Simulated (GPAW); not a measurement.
# Quasiparticle gap of BN (Fmm2) in GPAW, part 2 of 2

Aim: the G0W0 gap of BN (Fmm2) on LDA, step by step.

GPAW 26.7.0; LDA and many-body steps on it, plane waves. Known limits of the many-body steps: not at the basis limit; coarse k mesh.

So far. Step 3 (Bands along the symmetry lines): The gap is 3.579 eV, −0.073 eV from the run before at this level. Step 4 (Empty states on the mesh, 6×6×6 mesh, 97 bands): On this mesh the gap is 3.651 eV.

### 5. Screening and self-energy, 6×6×6 mesh, 40 bands, screening to 96 eV

G0W0 replaces the xc potential by the self-energy, built once from these orbitals. Only a window of levels is corrected, while the sums run over the empty bands that the input names.

This step: G0W0 on LDA, plane waves, PAW.

Contents of run.py:

```python
import json
import numpy as np
from gpaw.mpi import world
from gpaw.response.g0w0 import G0W0

gw = G0W0('full.gpw',
    filename='gw',
    kpts=[0, 2, 3, 38],
    bands=(2, 6),
    ecut=96,
    nbands=40,
    integrate_gamma='WS',
    ppa=True)
gw.calculate()
res = {mode: {k: v for k, v in r.items() if k != 'sigma_eskwn'}
       for mode, r in gw.all_results.items()}

if world.rank == 0:
    with open('result.json', 'w') as f:
        json.dump(res, f, default=lambda x: x.tolist())
```

Started as:

```console
$ mpirun -n 4 gpaw python run.py
```

Numbers of over 12 decimals in the logs are rounded to 6 here.

The log of the run:

```text
Using integrator: PointIntegrator
FrequencyGridDescriptor(from 0.000+0.000j to 0.000+27.211j eV, 2 points)
Nonperiodic BCs:  [False False False]
Using integrator: PointIntegrator
FrequencyGridDescriptor(from 0.000+0.000j to 0.000+27.211j eV, 2 points)
Nonperiodic BCs:  [False False False]
  ___  _ _ _
 |   || | | |
 | | || | | |
 |__ ||_____|
 |___|

BZ k-points: Symmetries present (total): 4

  [... matrices ...]
216 k-points: 6 x 6 x 6 Monkhorst-Pack grid + [1/12,1/12,1/12]
46 k-points in the irreducible part of the Brillouin zone
       k-points in crystal coordinates                weights
   0:     0.00000000    0.00000000    0.00000000          1/216
   1:     0.00000000    0.16666667    0.16666667          2/216
   2:     0.00000000    0.33333333    0.33333333          2/216
   3:     0.00000000    0.50000000    0.50000000          1/216
   4:     0.16666667   -0.33333333    0.50000000          2/216
   5:     0.16666667    0.00000000    0.16666667          2/216
   6:     0.16666667    0.16666667    0.00000000          2/216
   7:     0.16666667    0.16666667    0.16666667          8/216
   8:     0.16666667    0.16666667    0.33333333          4/216
   9:     0.16666667    0.33333333    0.16666667          4/216
          ...
  45:     0.50000000    0.50000000    0.50000000          4/216

Distributing spins, k-points and bands (1 x 4 x 4) over 4 processes
Number of blocks: 1

Quasi particle states:
k-points (IBZ indices): [0, 2, 3, 38]
Band range: (2, 6)
  [... matrices ...]
Computational parameters:
Plane wave cut-off: 96 eV
Number of bands: 40
Coulomb cutoff: None
Broadening: 0.1 eV

fxc modes: GW
Kernel: RPA
Using Godby-Needs plasmon-pole approximation:
  Fitting energy: i*E0, E0 = 1.000 Hartree
Summing all q:

Calculating screened Coulomb potential
No Coulomb truncation
FrequencyGridDescriptor(from 0.000+0.000j to 0.000+27.211j eV, 2 points)
Removing empty qpoint cache files...

Calculating chi0 body with:
    Ground state adapter containing:
    Number of spins: 1
    Number of kpoints: 216
    Number of irreducible kpoints: 46
    Number of completely occupied states: 4
    Number of partially occupied states: 4
    Occupied states memory: 0.84375 M / cpu

    Linear response parametrization:
    q_c: [1.3877787807814457e-17, 1.3877787807814457e-17, 1.3877787807814457e-17]
    Number of frequency points: 2
    Planewave cutoff: 96.0
    Number of bands: 40
    Number of planewaves: 31
    Broadening (eta): 1e-06
    comm.size: 4
    kncomm.size: 4
    blockcomm.size: 1

    Memory estimate of potentially large arrays:
        chi0_wGG: 0.029327 M / cpu
Integrating chi0 body.

Symmetries of q_c:
    Direct symmetries (Uq -> q): 4
    Indirect symmetries (TUq -> q): 4
In total 8 allowed symmetries.

  [... matrices ...]
46 groups of equivalent kpoints. 78.703704% reduction.

Integral kind: response function
Integrating chi0 head and wings.

Symmetries of q_c:
    Direct symmetries (Uq -> q): 4
    Indirect symmetries (TUq -> q): 4
In total 8 allowed symmetries.

  [... matrices ...]
46 groups of equivalent kpoints. 78.703704% reduction.

Integral kind: response function wings

Calculating chi0 body with:
    Ground state adapter containing:
    Number of spins: 1
    Number of kpoints: 216
    Number of irreducible kpoints: 46
    Number of completely occupied states: 4
    Number of partially occupied states: 4
[... the further q-points ...]

Results:
f:      Occupation numbers
eps:     KS-eigenvalues [eV]
vxc:     KS vxc [eV]
exx:     Exact exchange [eV]
sigma:   Self-energies [eV]
dsigma:  Self-energy derivatives
Z:       Renormalization factors
qp:      QP-energies [eV]

k-point 0 (0): (0.000, 0.000, 0.000)                GW
band       f     eps     vxc     exx   sigma  dsigma       Z      qp
                                                                   GW
   2   1.000   1.945 -19.372 -23.602   3.523  -0.232   0.812   1.370
   3   1.000   1.957 -19.386 -23.613   3.518  -0.232   0.812   1.382
   4   0.000   7.884  -9.040  -4.478  -3.700  -0.168   0.856   8.623
   5   0.000  14.774 -15.464  -8.168  -4.581  -0.201   0.833  17.034

k-point 1 (2): (0.000, 0.333, 0.333)                GW
band       f     eps     vxc     exx   sigma  dsigma       Z      qp
                                                                   GW
   2   1.000  -3.754 -17.516 -24.011   4.706  -0.276   0.784  -5.156
   3   1.000   3.124 -17.046 -20.186   2.544  -0.238   0.808   2.643
   4   0.000   7.533 -11.791  -6.209  -4.053  -0.198   0.835   8.809
   5   0.000  15.105  -8.716  -3.177  -4.335  -0.181   0.847  16.125

k-point 2 (3): (0.000, 0.500, 0.500)                GW
band       f     eps     vxc     exx   sigma  dsigma       Z      qp
                                                                   GW
   2   1.000  -0.893 -18.283 -23.429   4.082  -0.250   0.800  -1.744
   3   1.000   1.879 -15.641 -19.218   2.707  -0.239   0.807   1.176
   4   0.000   7.019 -11.274  -6.238  -3.685  -0.189   0.841   8.155
   5   0.000  13.251 -14.714  -8.241  -4.580  -0.202   0.832  14.826

k-point 3 (38): (0.500, 0.333, -0.167)                GW
band       f     eps     vxc     exx   sigma  dsigma       Z      qp
                                                                   GW
   2   1.000  -3.824 -17.425 -23.930   4.711  -0.276   0.784  -5.231
   3   1.000   3.368 -17.399 -20.444   2.527  -0.239   0.807   2.950
   4   0.000   8.137 -12.276  -6.385  -4.231  -0.203   0.831   9.517
   5   0.000  15.853 -11.941  -5.349  -4.842  -0.219   0.820  17.289
```

Elapsed: 3 min, on 4 MPI ranks of Arm Neoverse N1, shared host; peak memory 1.2 GiB.

Numbers from this step:

- G0W0 gap on the mesh: 5.205 eV
- least direct G0W0 gap on the computed points: 6.166 eV
- Z at the valence top: 0.8073
- Z at the conduction bottom: 0.8412
- starting gap on the mesh: 3.651 eV
- k of the valence top: 0.5, 0.3333, -0.1667
- k of the conduction bottom: 0, 0.5, 0.5

The gap on the mesh goes from 3.65 eV to 5.21 eV, a correction of +1.55 eV.

Limits: finite bands, cutoff and mesh; coarse k mesh. v1 is the top filled band, c1 the lowest empty one. Levels before and after the correction, in eV, zero at the valence-band top of each column:

|  | conduction bottom | valence top |
| --- | --- | --- |
| Kohn-Sham | 3.65 | 0.00 |
| G0W0 | 5.21 | 0.00 |

|  | level | energy (eV) |
| --- | --- | --- |
| Kohn-Sham | (0 0.5 0.5) v2 | -4.260 |
| Kohn-Sham | (0 0.5 0.5) v1 | -1.489 |
| Kohn-Sham | (0 0.5 0.5) c1 | 3.651 |
| Kohn-Sham | (0 0.5 0.5) c2 | 9.883 |
| Kohn-Sham | (0.5 0.333 -0.167) v2 | -7.192 |
| Kohn-Sham | (0.5 0.333 -0.167) v1 | 0.000 |
| Kohn-Sham | (0.5 0.333 -0.167) c1 | 4.769 |
| Kohn-Sham | (0.5 0.333 -0.167) c2 | 12.485 |
| G0W0 | (0 0.5 0.5) v2 | -4.694 |
| G0W0 | (0 0.5 0.5) v1 | -1.774 |
| G0W0 | (0 0.5 0.5) c1 | 5.205 |
| G0W0 | (0 0.5 0.5) c2 | 11.876 |
| G0W0 | (0.5 0.333 -0.167) v2 | -8.181 |
| G0W0 | (0.5 0.333 -0.167) v1 | 0.000 |
| G0W0 | (0.5 0.333 -0.167) c1 | 6.567 |
| G0W0 | (0.5 0.333 -0.167) c2 | 14.339 |

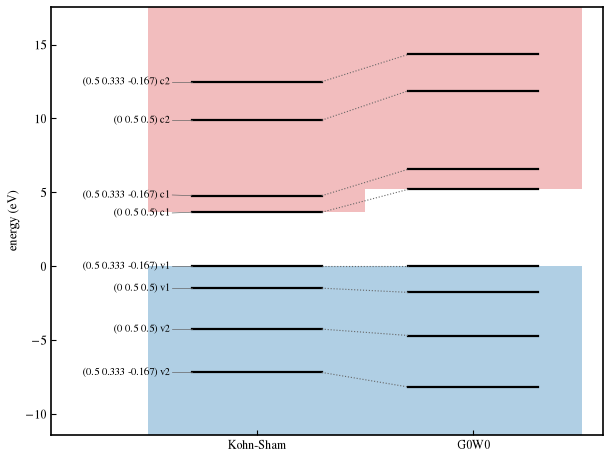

Levels before and after the correction. Shaded: valence and conduction bands.

### 6. Where the time went

Times are wall times on 4 MPI ranks of Arm Neoverse N1, shared host. The host was busy with other work, so they are no guide to cost.

| step | time | share | memory (GiB) |
| --- | --- | --- | --- |
| ground state | 92 s | 22 % | 0.67 |
| bands along the symmetry lines | 50 s | 12 % | 0.68 |
| empty states on the mesh | 95 s | 23 % | 0.83 |
| screening and self-energy | 3 min | 43 % | 1.2 |

### 7. Results

| Quantity | Value |
| --- | --- |
| LDA gap | 3.58 eV, indirect |
| G0W0 gap on the mesh | 5.21 eV |
| G0W0 gap over the zone (rigid shift) | 5.13 eV |
| GW settings | 6×6×6 mesh, 40 bands, screening to 96 eV, Godby-Needs plasmon pole |
| known limits | not at the basis limit; coarse k mesh |

What this shows: G0W0 moves the gap on the mesh from 3.65 eV to 5.21 eV (+1.55 eV), with Z of 0.81 and 0.84 at the edges. The mesh misses the band edges by 0.07 eV in all; a rigid shift gives 5.13 eV for the zone. The dearest step here is «screening and self-energy». Bands and cutoff are finite, so the gap is not at the basis limit. The miss can reach some tenths of an eV and take either sign; the mesh is an error of its own. These stock PAW sets were not made for GW. A denser mesh or path gives a starting gap of 3.58 eV: the GW mesh misses a band edge, so its gaps are not the fundamental one. The 6×6×6 mesh is coarse for this cell, which bears on the long-range parts of exchange and screening.

[Paths, hosts, dates, memory and timing lines, banners, echoed tables and standing remarks are left out of the program output.]

[Logs are printed without paths, hosts, clocks, repeated set-up lines and the standing remarks that a program may print on its own settings, such as how far it seeks lower states.]

[Runs of the session that timed out or met a known fault of the program may be left out.]

[Hosts, paths, dates, database ids (printed as entryN), source tags and the programs' standing remarks are cut or masked in the printed files.]
